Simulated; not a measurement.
**Rh: 6 runs along one coordinate**

System: Rh (2 atoms in the cell).
Method: DFT PBEsol, scalar-relativistic, plane waves, PAW, PAW set soft_1, no spin polarisation.

The 6 runs differ only in the geometry, by a strain of the cell at fixed fractional positions. Against run 4, the strain is εxx = η, εyy = η and εzz = 0.72 η. The structure derives from a Materials Project entry.

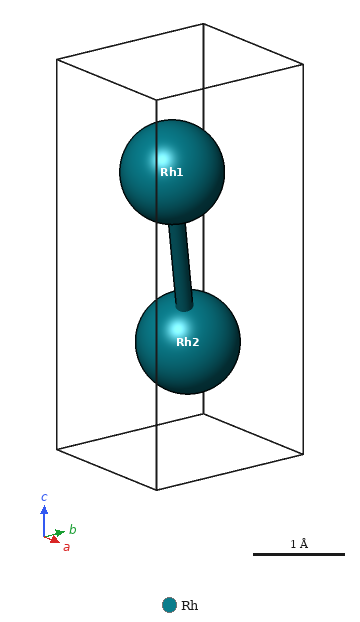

Figure 1. The structure of run 4 (ball-and-stick view of the cell of the calculation, seen slightly off an axis; atoms are numbered from 1 in the order of the input).

## Input of run 4
```yaml
crystal:
  lattice:
    - [2.7516, 0.0, 0.0]
    - [-1.3758, 2.3829555011, 0.0]
    - [0.0, 0.0, 4.4015]
  atoms:
    - { symbol: Rh, position: [0.6666666667, 0.3333333333, 0.75] }
    - { symbol: Rh, position: [0.3333333333, 0.6666666667, 0.25] }
basis:
  ecutwfc: 420
kpoints:
  mp_grid: { grid: [18, 18, 10] }
hamiltonian:
  xc: pbesol
  pseudopotentials: { kind: paw, paw: { folder: soft_1 } }
scf:
  occupations: { method: gaussian, width: 0.15 }
output:
  forces: true
  stress: true
  eigenvalues: true
```

Command:
```bash
dft run input.yaml --threads 1 --pin off --max-ram 2048MiB --backend cpu --events-out ev --progress --plain --runs-dir out
```

Lattice vectors (Å) and fractional positions of run 4:
```
   2.751600    0.000000    0.000000
  -1.375800    2.382956    0.000000
   0.000000    0.000000    4.401500
Rh  0.666667  0.333333  0.750000
Rh  0.333333  0.666667  0.250000
```

Run 3 differs from it as follows:
```diff
-    - [2.7516, 0.0, 0.0]
-    - [-1.3758, 2.3829555011, 0.0]
-    - [0.0, 0.0, 4.4015]
+    - [2.6261, 0.0, 0.0]
+    - [-1.31305, 2.2742693129, 0.0]
+    - [0.0, 0.0, 4.2572]
```

## Results, with one run withheld

| run | strain parameter η (%) | free energy per atom, from the lowest run given (meV) | pressure (GPa) |
| --- | --- | --- | --- |
| 1 | −9.1220 | 545.13 | 94.35 |
| 2 | −6.8404 | 194.35 | 52.68 |
| 3 | −4.5610 | ? | ? |
| 4 | 0.0000 | 0.00 | −15.49 |
| 5 | 2.2794 | 121.44 | −26.18 |
| 6 | 4.5610 | 299.89 | −33.19 |

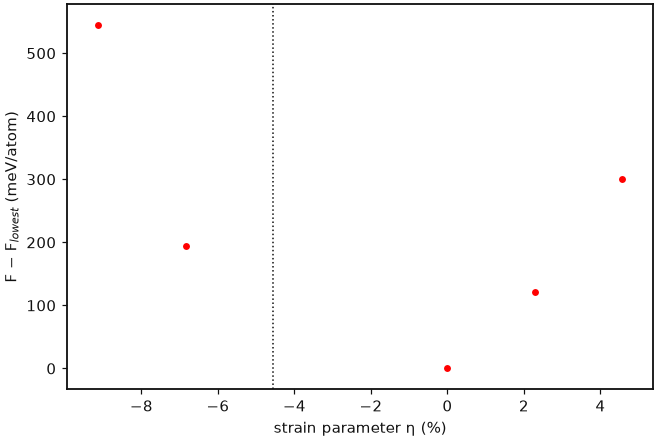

Figure 2. Free energy per atom of the runs given; the dotted line marks run 3.

Fit the runs given and predict run 3.

A cubic polynomial in the coordinate, fitted to the 5 runs given, misses them by at most 2.30 meV per atom. With x = η + 1.8244, it reads F = −48.208 + 9.2286 x + 9.5586 x² − 0.38921 x³ (meV per atom). At run 3 it gives 6.10 meV per atom, and the run itself gives 9.73. The fit has its minimum at η = −2.2937 %. So low a polynomial doesn't follow these energies more closely.

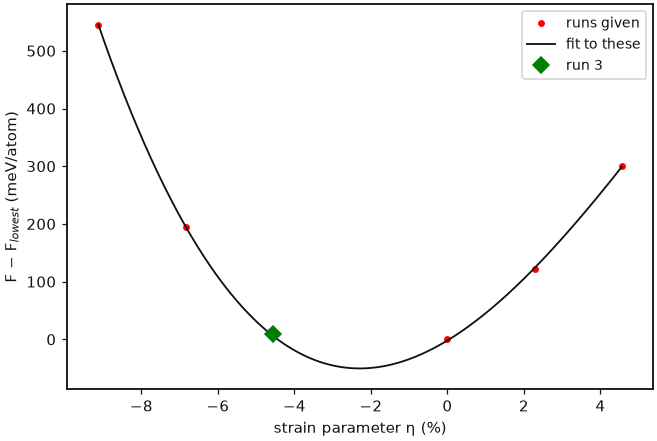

Figure 3. The fit and the withheld run.

## Output, shortened to warnings, some set-up lines, iterations and results (run 3)
```
Warning: [file] the record states the generating functional pbe (its physics header spells it `PBE`), which answers neither for hamiltonian.xc's functional nor for the pbesol family's — results may be inconsistent (PPs are generated against a specific XC)
Basis set: ecut = 420 eV, 525 PW (Γ), exchange–correlation on 36×36×60 points (8 copies of the dense FFT grid, shifted against one another)
Symmetry: 24 space group operations
k-points: 222 of 3240
Initial density: superposition of atomic densities (chi_scale 0.1, normalization cell)
[...]
SCF iter   1: F=—  HF=-12678.492371 eV  |F-HF|=—  |Δ(HF+E_count)|=         —  Δρ=1.20e-1  dr2=3.34e0  ethr=3.10e-3  ⟨swp⟩=4.4  Hψ=17611  notcnv=0
SCF iter   2: F=—  HF=-12677.680230 eV  |F-HF|=—  |Δ(HF+E_count)|=   8.12e-1  Δρ=6.24e-2  dr2=8.87e-1  ethr=3.10e-3  ⟨swp⟩=2.5  Hψ=9255  notcnv=0  defer=5
SCF iter   3: F=—  HF=-12677.408232 eV  |F-HF|=—  |Δ(HF+E_count)|=   2.72e-1  Δρ=4.34e-3  dr2=2.35e-3  ethr=2.61e-3  ⟨swp⟩=2.0  Hψ=7447  notcnv=0  defer=5
SCF iter   4: F=—  HF=-12677.408867 eV  |F-HF|=—  |Δ(HF+E_count)|=   6.35e-4  Δρ=3.90e-4  dr2=2.29e-5  ethr=6.92e-6  ⟨swp⟩=2.3  Hψ=10000  notcnv=0  defer=3
SCF iter   5: F=—  HF=-12677.408857 eV  |F-HF|=—  |Δ(HF+E_count)|=   9.82e-6  Δρ=1.20e-4  dr2=1.71e-6  ethr=6.74e-8  ⟨swp⟩=2.6  Hψ=8330  notcnv=0  defer=3
SCF iter   6: F=-12677.408856 eV  HF=-12677.408856 eV  |F-HF|=2.19e-8  |Δ(HF+E_count)|=   5.72e-7  Δρ=1.96e-5  dr2=3.93e-8  ethr=2.94e-10  ⟨swp⟩=3.0  Hψ=19571  notcnv=0
SCF 1 converged in 6 iterations: F = -12677.408856 eV  dr2 = 3.93e-8
SCF converged after 6 iterations
Free energy (F): -12677.408856 eV
Harris-Foulkes:  -12677.408856 eV  (|F-HF|=2.19e-8)
Internal energy: -12677.377475 eV  (E = F + TS)
E sigma→0 (E₀):  -12677.393166 eV
Entropy (-TS):   -0.031381 eV (-15.690 meV/atom)
Fermi energy:    24.721423 eV
--- Per-component energies (eV) ---
  E_band       = -104.646746
  E_kinetic    = 1081.692773
  E_local      = -2753.401709  (includes V_loc(G=0)·N_el)
  E_nonlocal   = 600.589324
  E_hartree    = 1028.210659
  E_xc         = -403.982509
  E_vxc        = -508.953070  (∫ρ·V_xc dr)
  E_paw        = -7081.302323  (= ΣΔE_a)
  E_vpaw       = -580.990571  (= ΣTr[D̂ρ^β])
  E_aug_tail   = 0.000058  (compensation charges beyond the density's cutoff)
  E_ewald      = -5149.736149
  E_core_change = 0.552401  (= ΣΔE_core)
  E_smearing   = -0.031381  (= −TS)
  E_closure    = 0.000000  (closes the sum)
  Σ components = -12677.408856   (vs F -12677.408856, Δ=0.00e0)
--- Forces (eV/Å), atoms counted from 1 ---
  atom   1  Rh     0.00000000    -0.00000000     0.00000000
  atom   2  Rh     0.00000000     0.00000000     0.00000000
  max |Σ_I F_I| component: 1.39e-17 eV/Å
--- Stress (GPa, compression-positive) ---
       22.727934       0.000000       0.000000
        0.000000      22.727934       0.000000
        0.000000       0.000000      21.000577
  P = ⅓ Tr σ = 22.1521 GPa (221.521 kbar)
```

Warnings of the run: the PAW datasets were made with another functional.

Time and hardware: 6 timed runs behind this (PBEsol single point; inputs of 2 atoms) needed 8.4 to 15 s of wall time each (median 9.9 s), on one thread of Arm Neoverse N1. The hosts were shared, and the program was a development build.
